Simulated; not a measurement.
**C₃H₉Ga: geometry relaxation (part 1 of 2)**

- system: C₃H₉Ga
- method: RKS PBE0-D4/def2-TZVP

Figures and captions count atoms from 1; the log counts them from 0 in places.

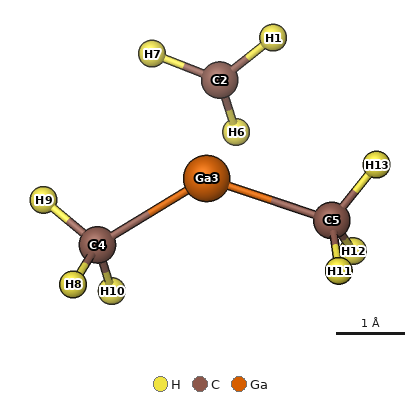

**Figure 1.** The structure as given in the input (ball-and-stick view, seen at a tilt; atoms are numbered from 1 in the order of the input). Sticks mark near contacts. Bond lengths as drawn: C–Ga 1.97 to 1.98 Å and C–H 1.08 to 1.09 Å.

Input file:
```yaml
crystal:
  periodic: [false, false, false]
  atoms:
    - {symbol: H, position_ang: [0.438230, -1.687481, 1.741539]}
    - {symbol: C, position_ang: [-0.400506, -1.702238, 1.058551]}
    - {symbol: Ga, position_ang: [-0.161768, 0.566044, 0.186667]}
    - {symbol: C, position_ang: [-1.504692, 0.477083, -1.260002]}
    - {symbol: C, position_ang: [-0.236922, 1.540585, 1.894501]}
    - {symbol: H, position_ang: [-1.398914, -1.578759, 1.461100]}
    - {symbol: H, position_ang: [-0.287237, -2.237107, 0.124402]}
    - {symbol: H, position_ang: [-1.413700, 1.357893, -1.901907]}
    - {symbol: H, position_ang: [-1.374543, -0.407180, -1.886424]}
    - {symbol: H, position_ang: [-2.516709, 0.464956, -0.850488]}
    - {symbol: H, position_ang: [-0.220847, 2.617460, 1.705758]}
    - {symbol: H, position_ang: [-1.147339, 1.313639, 2.452553]}
    - {symbol: H, position_ang: [0.628778, 1.290857, 2.509588]}
basis:
  gaussian: {orbitals: def2-TZVP}
hamiltonian: {xc: pbe0, dispersion: d4}
relax: {f_tol: 0.005, max_steps: 200}
```

Run on 4 CPU threads and a GPU, shared host.

Launched with:
```bash
dft run in.yaml --threads 4 --pin off --events-out ev --progress --plain --max-ram 66560MiB --backend cuda --devices 0, --max-vram 37GiB
```

What the program printed:
```
Functional definition: PBE0
  name "PBE0"
  cite "Adamo & Barone, J. Chem. Phys. 110, 6158 (1999) doi:10.1063/1.478522"
  cite "Perdew, Burke & Ernzerhof, Phys. Rev. Lett. 77, 3865 (1996) doi:10.1103/PhysRevLett.77.3865"
  parent pbe
  parameter a = 0.25
  parameter kappa = 0.804
  parameter beta = 0.06672455060314922
  exchange = (1 - a)*pbe_x(kappa = kappa, mu = beta*pi^2/3) + a*exact_x
  correlation = pbe_c(beta = beta)
1349 factors; their error is unknown
mean field evaluation 1: about -55606.5919 eV, gradient 8.9e1 eV
mean field evaluation 2: about -55582.8124 eV, gradient 1.2e2 eV
mean field evaluation 4: about -55624.1080 eV, gradient 9.6e0 eV
mean field evaluation 8: about -55624.3426 eV, gradient 3.0e-1 eV
mean field evaluation 16: about -55624.5148 eV, gradient 3.5e-3 eV
mean field -55624.51484915 eV, -2044.1632170559 hartree, gradient 3.1e-5 eV, S^2 0.000000; 0 other end points of the search recorded, 0 dependent functions left out
the calculation of the forces begins
reference -55624.51488340 eV, -2044.1632183145 hartree; 29, 29 occupied and 166, 166 virtual orbitals, 1349 factors
relax step   1: F+E_penalty+E_count = -55624.71200773 eV  Δ(F+E_penalty+E_count) = +0.000e0 eV  max|allowed force component| = 3.325e0 eV/Å  Δτ_max = 0.0000 Å  (31 SCF iters, accepted)
these checks for a lower state are left out or cut short: starts, cluster_reference, orbital_swaps, neighbouring_geometries, increment
1349 factors; their error is unknown
mean field -55625.75725244 eV, -2044.2088745347 hartree, gradient 1.6e-5 eV, S^2 0.000000; 0 other end points of the search recorded, 0 dependent functions left out
[... from here on the field's lines of each further geometry are left out, up to the last ...]
relax step   2: F+E_penalty+E_count = -55625.95139608 eV  Δ(F+E_penalty+E_count) = -1.239e0 eV  max|allowed force component| = 1.970e0 eV/Å  Δτ_max = 0.1949 Å  (34 SCF iters, accepted)
relax step   3: F+E_penalty+E_count = -55626.31433955 eV  Δ(F+E_penalty+E_count) = -3.629e-1 eV  max|allowed force component| = 1.682e0 eV/Å  Δτ_max = 0.1948 Å  (35 SCF iters, accepted)
relax step   4: F+E_penalty+E_count = -55626.49781589 eV  Δ(F+E_penalty+E_count) = -1.835e-1 eV  max|allowed force component| = 5.180e-1 eV/Å  Δτ_max = 0.2000 Å  (28 SCF iters, accepted)
relax step   5: F+E_penalty+E_count = -55626.57870509 eV  Δ(F+E_penalty+E_count) = -8.089e-2 eV  max|allowed force component| = 1.002e-1 eV/Å  Δτ_max = 0.2000 Å  (27 SCF iters, accepted)
relax step   6: F+E_penalty+E_count = -55626.59775143 eV  Δ(F+E_penalty+E_count) = -1.905e-2 eV  max|allowed force component| = 3.920e-2 eV/Å  Δτ_max = 0.1113 Å  (29 SCF iters, accepted)
relax step   7: F+E_penalty+E_count = -55626.59886317 eV  Δ(F+E_penalty+E_count) = -1.112e-3 eV  max|allowed force component| = 1.100e-2 eV/Å  Δτ_max = 0.0244 Å  (30 SCF iters, accepted)
relax step   8: F+E_penalty+E_count = -55626.59896179 eV  Δ(F+E_penalty+E_count) = -9.862e-5 eV  max|allowed force component| = 2.217e-3 eV/Å  Δτ_max = 0.0097 Å  (30 SCF iters, accepted)
relax step   9: F+E_penalty+E_count = -55626.59898150 eV  Δ(F+E_penalty+E_count) = -1.971e-5 eV  max|allowed force component| = 1.744e-3 eV/Å  Δτ_max = 0.0080 Å  (30 SCF iters, accepted)
relax step  10: F+E_penalty+E_count = -55626.59901359 eV  Δ(F+E_penalty+E_count) = -3.209e-5 eV  max|allowed force component| = 5.713e-3 eV/Å  Δτ_max = 0.0172 Å  (29 SCF iters, accepted)
relax step  11: F+E_penalty+E_count = -55626.59892543 eV  Δ(F+E_penalty+E_count) = +8.816e-5 eV  max|allowed force component| = 6.668e-2 eV/Å  Δτ_max = 0.0561 Å  (29 SCF iters, rejected (line search))
relax step  12: F+E_penalty+E_count = -55626.59909068 eV  Δ(F+E_penalty+E_count) = -7.710e-5 eV  max|allowed force component| = 8.361e-3 eV/Å  Δτ_max = 0.0267 Å  (29 SCF iters, accepted)
relax step  13: F+E_penalty+E_count = -55626.59772191 eV  Δ(F+E_penalty+E_count) = +1.369e-3 eV  max|allowed force component| = 1.790e-1 eV/Å  Δτ_max = 0.0968 Å  (28 SCF iters, rejected (line search))
relax step  14: F+E_penalty+E_count = -55626.59519503 eV  Δ(F+E_penalty+E_count) = +3.896e-3 eV  max|allowed force component| = 4.621e-1 eV/Å  Δτ_max = 0.0186 Å  (30 SCF iters, rejected (line search))
relax step  15: F+E_penalty+E_count = -55626.59914663 eV  Δ(F+E_penalty+E_count) = -5.595e-5 eV  max|allowed force component| = 1.472e-3 eV/Å  Δτ_max = 0.0093 Å  (30 SCF iters, accepted)
relax step  16: F+E_penalty+E_count = -55626.59928259 eV  Δ(F+E_penalty+E_count) = -1.360e-4 eV  max|allowed force component| = 1.685e-2 eV/Å  Δτ_max = 0.0378 Å  (29 SCF iters, accepted)
relax step  17: F+E_penalty+E_count = -55626.59888829 eV  Δ(F+E_penalty+E_count) = +3.943e-4 eV  max|allowed force component| = 1.011e-1 eV/Å  Δτ_max = 0.0746 Å  (28 SCF iters, rejected (line search))
relax step  18: F+E_penalty+E_count = -55626.59941723 eV  Δ(F+E_penalty+E_count) = -1.346e-4 eV  max|allowed force component| = 9.242e-3 eV/Å  Δτ_max = 0.0245 Å  (29 SCF iters, accepted)
relax step  19: F+E_penalty+E_count = -55626.59958380 eV  Δ(F+E_penalty+E_count) = -1.666e-4 eV  max|allowed force component| = 2.428e-2 eV/Å  Δτ_max = 0.0365 Å  (29 SCF iters, accepted)
relax step  20: F+E_penalty+E_count = -55626.59947758 eV  Δ(F+E_penalty+E_count) = +1.062e-4 eV  max|allowed force component| = 8.343e-2 eV/Å  Δτ_max = 0.0540 Å  (29 SCF iters, rejected (line search))
relax step  21: F+E_penalty+E_count = -55626.59975056 eV  Δ(F+E_penalty+E_count) = -1.668e-4 eV  max|allowed force component| = 2.636e-2 eV/Å  Δτ_max = 0.0261 Å  (29 SCF iters, accepted)
relax step  22: F+E_penalty+E_count = -55626.59992033 eV  Δ(F+E_penalty+E_count) = -1.698e-4 eV  max|allowed force component| = 2.951e-2 eV/Å  Δτ_max = 0.0273 Å  (29 SCF iters, accepted)
relax step  23: F+E_penalty+E_count = -55626.60006223 eV  Δ(F+E_penalty+E_count) = -1.419e-4 eV  max|allowed force component| = 5.411e-2 eV/Å  Δτ_max = 0.0409 Å  (29 SCF iters, accepted)
relax step  24: F+E_penalty+E_count = -55626.60022121 eV  Δ(F+E_penalty+E_count) = -1.590e-4 eV  max|allowed force component| = 4.175e-2 eV/Å  Δτ_max = 0.0127 Å  (30 SCF iters, accepted)
relax step  25: F+E_penalty+E_count = -55626.60052361 eV  Δ(F+E_penalty+E_count) = -3.024e-4 eV  max|allowed force component| = 2.733e-2 eV/Å  Δτ_max = 0.0303 Å  (29 SCF iters, accepted)
relax step  26: F+E_penalty+E_count = -55626.60073835 eV  Δ(F+E_penalty+E_count) = -2.147e-4 eV  max|allowed force component| = 5.445e-2 eV/Å  Δτ_max = 0.0586 Å  (28 SCF iters, accepted)
relax step  27: F+E_penalty+E_count = -55626.60096372 eV  Δ(F+E_penalty+E_count) = -2.254e-4 eV  max|allowed force component| = 2.442e-2 eV/Å  Δτ_max = 0.0027 Å  (30 SCF iters, accepted)
the calculation of the forces begins
reference -55626.41130565 eV, -2044.2329105467 hartree; 29, 29 occupied and 166, 166 virtual orbitals, 1349 factors
relax step  28: F+E_penalty+E_count = -55626.60109036 eV  Δ(F+E_penalty+E_count) = -1.266e-4 eV  max|allowed force component| = 1.037e-3 eV/Å  Δτ_max = 0.0097 Å  (30 SCF iters, accepted)
1349 factors; their error is unknown
mean field evaluation 224: about -55626.4113 eV, gradient 4.7e-3 eV
```

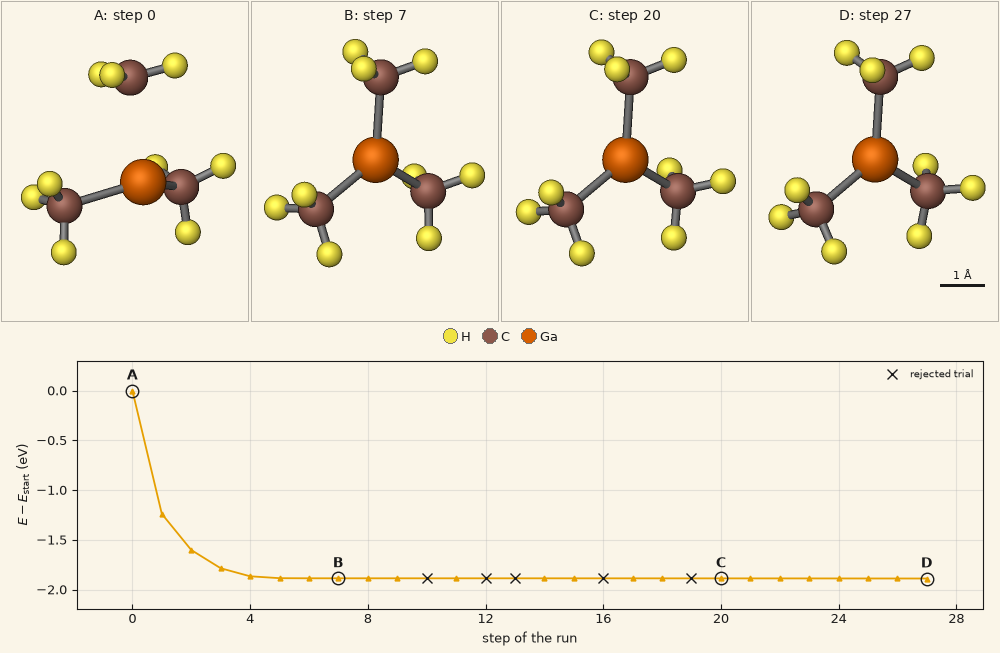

**Figure 2.** Frames of the relaxation (ball-and-stick view, seen at a tilt) above the curves, on which the letters mark them (the first geometry is step 0 here and step 1 in the log).

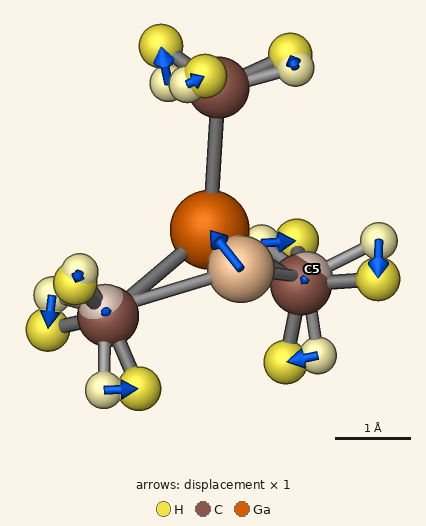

**Figure 3.** Start (faint) and end (solid) with the displacements as blue arrows, at true length (ball-and-stick view, seen at a tilt). The two geometries are laid on each other by the best rigid fit. After 27 geometry steps the energy has fallen by 1.889 eV. The largest force component goes from 3.3 to 0.001 eV/Å. The line search rejected the trial steps at points 10, 12, 13, 16, 19 (counted from 0) and went back. The atom that moves furthest after the best rigid fit is Ga3 (0.78 Å). By element the largest moves are Ga 0.78 Å, H 0.61 Å, C 0.12 Å. Distances before and after: C2–Ga3 2.442 → 1.976 Å, C2–H6 1.084 → 1.095 Å, C2–H7 1.082 → 1.092 Å, Ga3–C5 1.968 → 1.976 Å. Among the angles that change: H6–C2–H7 118.3° → 106.9°, H1–C2–H6 118.6° → 107.5°, H1–C2–H7 118.1° → 108.9°. (Atoms are counted from 1 in the order of the input.)

```
mean field -55626.41127108 eV, -2044.2329092762 hartree, gradient 2.2e-5 eV, S^2 0.000000; 1 other end points of the search recorded, 0 dependent functions left out
the calculation of the forces begins
reference -55626.41130565 eV, -2044.2329105467 hartree; 29, 29 occupied and 166, 166 virtual orbitals, 1349 factors
Total energy: -55626.60112493 eV, -2044.2398862768 hartree
Atom 0 at     0.321546    -1.801581     1.890867 Å, force    -0.000531     0.000151     0.000614 eV/Å
Atom 1 at    -0.389436    -1.718243     1.066888 Å, force    -0.000063     0.000190     0.000196 eV/Å
Atom 2 at    -0.718826     0.157563     0.540457 Å, force     0.000300    -0.000014     0.000346 eV/Å
Atom 3 at    -1.496748     0.574338    -1.226931 Å, force    -0.000642    -0.000217     0.000102 eV/Å
Atom 4 at    -0.308027     1.612197     1.813050 Å, force    -0.000352     0.000054     0.000008 eV/Å
Atom 5 at    -1.330862    -2.170802     1.396815 Å, force    -0.000309    -0.000808    -0.000814 eV/Å
Atom 6 at    -0.028070    -2.314551     0.225863 Å, force     0.000766     0.000473    -0.000271 eV/Å
Atom 7 at    -1.001707     1.435623    -1.682674 Å, force     0.001036    -0.000361     0.000214 eV/Å
Atom 8 at    -1.446408    -0.267738    -1.919109 Å, force    -0.000747    -0.000489    -0.000027 eV/Å
Atom 9 at    -2.551030     0.844755    -1.105035 Å, force     0.000283     0.000804    -0.000227 eV/Å
Atom 10 at    -0.598458     2.596038     1.441442 Å, force    -0.000884    -0.000137     0.000275 eV/Å
Atom 11 at    -0.813371     1.438356     2.767538 Å, force     0.000578     0.000171     0.000572 eV/Å
Atom 12 at     0.765228     1.629798     2.026666 Å, force     0.000563     0.000183    -0.000988 eV/Å
Dipole moment:    -0.003727    -0.000522     0.001807 e Å
```

Trajectory as extended XYZ (Å, eV, eV/Å), 28 frames, from step=1 to step=28:
```
13
Properties=species:S:1:pos:R:3:forces:R:3 step=1 energy=-55624.71201
H     0.4382   -1.6875    1.7415   -0.1452  -0.6204   0.2302
C    -0.4005   -1.7022    1.0586    1.1957   2.7041  -1.4540
Ga   -0.1618    0.5660    0.1867   -2.2745  -3.3249   1.8950
C    -1.5047    0.4771   -1.2600    0.6826   0.8627  -1.0085
C    -0.2369    1.5406    1.8945    0.8835   1.2721  -0.3755
H    -1.3989   -1.5788    1.4611   -0.0085  -0.1206   0.0607
H    -0.2872   -2.2371    0.1244   -0.0902  -0.5535   0.3047
H    -1.4137    1.3579   -1.9019   -0.3045  -0.0359  -0.2124
H    -1.3745   -0.4072   -1.8864    0.0883   0.0076   0.1319
H    -2.5167    0.4650   -0.8505    0.1224   0.0258   0.3686
H    -0.2208    2.6175    1.7058   -0.0031   0.1254   0.3198
H    -1.1473    1.3136    2.4526   -0.0883  -0.3314  -0.3105
H     0.6288    1.2909    2.5096   -0.0583  -0.0110   0.0498
13
Properties=species:S:1:pos:R:3:forces:R:3 step=2 energy=-55625.95140
H     0.4302   -1.7255    1.7460   -0.3633  -0.3080  -0.0971
C    -0.3657   -1.5878    1.0048    0.7648   1.6837  -0.9185
Ga   -0.2706    0.4295    0.2733   -1.5354  -1.9699   1.2318
C    -1.4971    0.4936   -1.2832    0.5118   0.3701  -0.2735
C    -0.2211    1.5669    1.8921    0.4217   0.4242  -0.4089
H    -1.3712   -1.5797    1.4497    0.2777  -0.1994  -0.0429
H    -0.2858   -2.2662    0.1472   -0.0924  -0.1096   0.4535
H    -1.4216    1.3707   -1.9237   -0.0944   0.0484  -0.0793
H    -1.3699   -0.4045   -1.8885   -0.0068   0.0079  -0.0069
H    -2.5015    0.4713   -0.8447    0.0718   0.0140   0.0754
H    -0.2151    2.6410    1.7153    0.0162   0.0945   0.0838
H    -1.1389    1.3102    2.4341    0.0408  -0.0862  -0.1014
H     0.6323    1.2961    2.5135   -0.0126   0.0303   0.0839
13
Properties=species:S:1:pos:R:3:forces:R:3 step=3 energy=-55626.31434
H     0.4110   -1.7291    1.7310   -0.2508   0.0794  -0.2300
C    -0.3398   -1.4916    0.9599    0.1749  -1.6817   0.4911
Ga   -0.3939    0.3081    0.3627   -0.5167   1.1381  -0.2141
C    -1.4800    0.4985   -1.2840    0.1350   0.0036   0.1772
C    -0.2094    1.5709    1.8765   -0.0005  -0.0875  -0.2043
H    -1.3359   -1.6008    1.4414    0.3472  -0.0728  -0.1248
H    -0.2859   -2.2585    0.1700   -0.0198   0.2404   0.2546
H    -1.4041    1.3823   -1.9115    0.0683   0.1040   0.0296
H    -1.3681   -0.3987   -1.8947   -0.0005   0.0287  -0.0579
H    -2.4921    0.4733   -0.8553   -0.0384   0.0337  -0.1397
H    -0.2089    2.6421    1.6946    0.0188   0.0631  -0.0867
H    -1.1237    1.3183    2.4328    0.0613   0.1177   0.0919
H     0.6347    1.3010    2.5125    0.0211   0.0333   0.0130
13
Properties=species:S:1:pos:R:3:forces:R:3 step=4 energy=-55626.49782
H     0.4503   -1.7757    1.7209   -0.0912   0.0224  -0.0995
C    -0.3552   -1.5869    1.0031   -0.0109  -0.5180   0.2089
Ga   -0.5132    0.2649    0.4191   -0.3371   0.3329   0.0254
C    -1.4939    0.5324   -1.2811   -0.0963   0.0726   0.0606
C    -0.2334    1.5907    1.8616   -0.0395  -0.0264   0.0365
H    -1.3073   -1.7756    1.5341    0.2367  -0.0494  -0.1112
H    -0.2904   -2.3115    0.1858    0.0036   0.0470   0.0958
H    -1.3193    1.4739   -1.8146   -0.0190  -0.1767   0.1116
H    -1.3135   -0.3161   -1.9501   -0.0316   0.1586   0.0129
H    -2.5627    0.4994   -0.9937    0.2972   0.0418  -0.1458
H    -0.2609    2.6455    1.5758    0.0191  -0.1239   0.0295
H    -1.0789    1.3939    2.5459    0.2069   0.1391  -0.1092
H     0.6823    1.3810    2.4290   -0.1379   0.0800  -0.1155
13
Properties=species:S:1:pos:R:3:forces:R:3 step=5 energy=-55626.57870
H     0.4838   -1.8209    1.7055   -0.0382   0.0376  -0.0427
C    -0.3643   -1.6745    1.0307   -0.0407  -0.0698   0.0681
Ga   -0.6201    0.2089    0.4843   -0.0806   0.0817  -0.0032
C    -1.5005    0.5625   -1.2587   -0.0111   0.0109   0.0617
C    -0.2646    1.6154    1.8392   -0.0466  -0.0767   0.0157
H    -1.2675   -1.9641    1.5879    0.0965  -0.0110  -0.0481
H    -0.2703   -2.3642    0.1879   -0.0019   0.0598   0.0254
H    -1.2560    1.5287   -1.7107    0.0087  -0.0949   0.0818
H    -1.2941   -0.2355   -1.9782   -0.0030   0.0754   0.0380
H    -2.5841    0.5556   -1.0719    0.0912   0.0135  -0.0478
H    -0.2698    2.6403    1.4597   -0.0037  -0.1002  -0.0137
H    -1.0643    1.5290    2.5894    0.0804   0.0572  -0.0649
H     0.6755    1.4346    2.3707   -0.0508   0.0166  -0.0703
13
Properties=species:S:1:pos:R:3:forces:R:3 step=6 energy=-55626.59775
H     0.4943   -1.8068    1.6975    0.0177  -0.0052   0.0305
C    -0.3750   -1.7018    1.0465    0.0187  -0.0076  -0.0142
Ga   -0.6858    0.1748    0.5214   -0.0392  -0.0084   0.0207
C    -1.5092    0.5742   -1.2261    0.0259   0.0058  -0.0055
C    -0.2866    1.6069    1.8184    0.0162   0.0046  -0.0120
H    -1.2444   -2.0606    1.6068   -0.0119  -0.0178   0.0183
H    -0.2500   -2.3574    0.1837   -0.0024  -0.0243  -0.0241
H    -1.2200    1.5541   -1.6085    0.0004   0.0311  -0.0078
H    -1.2620   -0.1837   -1.9709   -0.0057  -0.0173  -0.0276
H    -2.5982    0.5770   -1.1129   -0.0229   0.0026  -0.0051
H    -0.2591    2.5976    1.3644   -0.0056   0.0354  -0.0192
H    -1.0635    1.6148    2.5895   -0.0080   0.0043   0.0236
H     0.6633    1.4266    2.3261    0.0167  -0.0033   0.0226
13
Properties=species:S:1:pos:R:3:forces:R:3 step=7 energy=-55626.59886
H     0.4952   -1.8104    1.7028   -0.0007   0.0038  -0.0044
C    -0.3752   -1.7121    1.0503   -0.0070  -0.0061   0.0056
Ga   -0.7003    0.1667    0.5291    0.0081   0.0001  -0.0035
C    -1.5094    0.5786   -1.2260   -0.0062  -0.0010   0.0047
C    -0.2890    1.6097    1.8156   -0.0091  -0.0037   0.0070
H    -1.2395   -2.0840    1.6117    0.0025   0.0015  -0.0030
H    -0.2449   -2.3652    0.1851    0.0015   0.0050   0.0025
H    -1.2121    1.5616   -1.5974    0.0027  -0.0052   0.0036
H    -1.2631   -0.1748   -1.9770    0.0049   0.0045   0.0005
H    -2.6003    0.5880   -1.1243    0.0009   0.0030   0.0021
H    -0.2674    2.5970    1.3508    0.0019  -0.0066   0.0000
H    -1.0559    1.6264    2.5975   -0.0038   0.0029  -0.0040
H     0.6657    1.4342    2.3178    0.0042   0.0017  -0.0110
13
Properties=species:S:1:pos:R:3:forces:R:3 step=8 energy=-55626.59896
H     0.4942   -1.8104    1.7052   -0.0006   0.0003   0.0000
C    -0.3758   -1.7144    1.0518    0.0004  -0.0006   0.0001
Ga   -0.7014    0.1638    0.5299   -0.0002  -0.0011   0.0004
C    -1.5088    0.5797   -1.2244    0.0000  -0.0007  -0.0007
C    -0.2911    1.6089    1.8138    0.0001   0.0002   0.0022
H    -1.2402   -2.0881    1.6114    0.0000   0.0000  -0.0002
H    -0.2422   -2.3664    0.1864    0.0001   0.0001   0.0004
H    -1.2063    1.5623   -1.5922    0.0002   0.0000   0.0005
H    -1.2640   -0.1720   -1.9775   -0.0003   0.0007   0.0000
H    -2.5996    0.5941   -1.1235    0.0007   0.0008   0.0001
H    -0.2750    2.5947    1.3460   -0.0009  -0.0005  -0.0004
H    -1.0540    1.6251    2.5995    0.0013   0.0001  -0.0009
H     0.6680    1.4383    2.3093   -0.0008   0.0006  -0.0015
13
Properties=species:S:1:pos:R:3:forces:R:3 step=9 energy=-55626.59898
H     0.4924   -1.8105    1.7080   -0.0002  -0.0004   0.0006
C    -0.3761   -1.7156    1.0527    0.0010   0.0014  -0.0004
Ga   -0.7021    0.1624    0.5303    0.0003  -0.0005   0.0002
C    -1.5082    0.5804   -1.2241    0.0005  -0.0005  -0.0008
C    -0.2919    1.6086    1.8130    0.0003   0.0016  -0.0007
H    -1.2415   -2.0902    1.6102   -0.0008  -0.0007   0.0002
H    -0.2397   -2.3672    0.1875   -0.0002  -0.0007  -0.0003
H    -1.2019    1.5622   -1.5910   -0.0003   0.0004  -0.0003
H    -1.2658   -0.1715   -1.9778   -0.0009  -0.0003   0.0003
H    -2.5989    0.5989   -1.1233    0.0004   0.0003  -0.0004
H    -0.2826    2.5942    1.3445   -0.0005   0.0002   0.0006
H    -1.0506    1.6218    2.6027    0.0017  -0.0008   0.0008
H     0.6707    1.4424    2.3031   -0.0015   0.0000   0.0001
```

The PBE0-D4/def2-TZVP relaxation behind this (13 atoms in its input) took 28 s on one NVIDIA H100 GPU, with 4 threads of AMD EPYC 7R13. The machine and GPU were shared, and the program was a development build.
